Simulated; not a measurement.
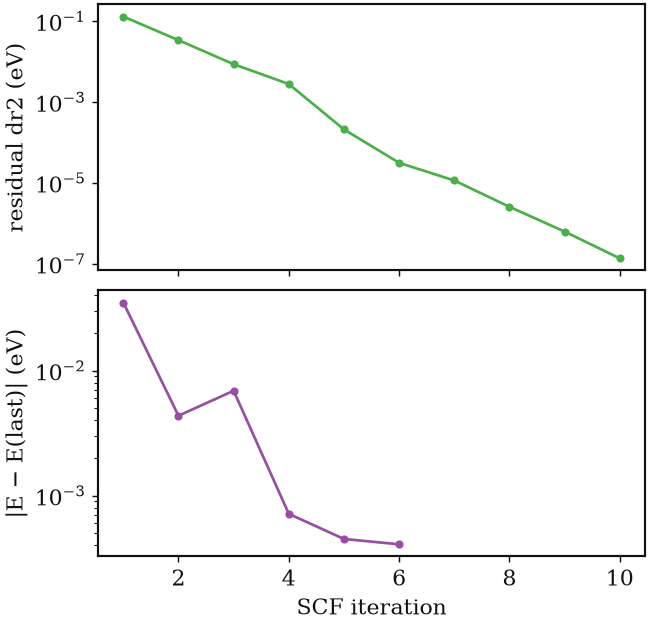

The plot shows the SCF iterations of a calculation: density residual dr2, distance of the Harris–Foulkes energy from its last value. Energy differences below 3 × 10⁻⁶ eV aren't drawn. The starting density is a sum of atomic densities corrected by a trained network.

La5Lu3Ni8Sn8 (24 atoms in the cell); DFT PBE, scalar-relativistic, plane waves, PAW; cutoff 420 eV, 4×4×4 k-mesh, Gaussian smearing of 0.05 eV, no spin polarisation.

> Did the calculation converge?

It was still iterating, at step 10, when the time limit ended it. The residual is still falling at the last step (down to 1.4 × 10⁻⁷).

Time and hardware: the PBE cell relaxation behind this was stopped at its time limit after 2.1 min of wall time on 8 threads of Arm Neoverse V2. Shared host; development build.
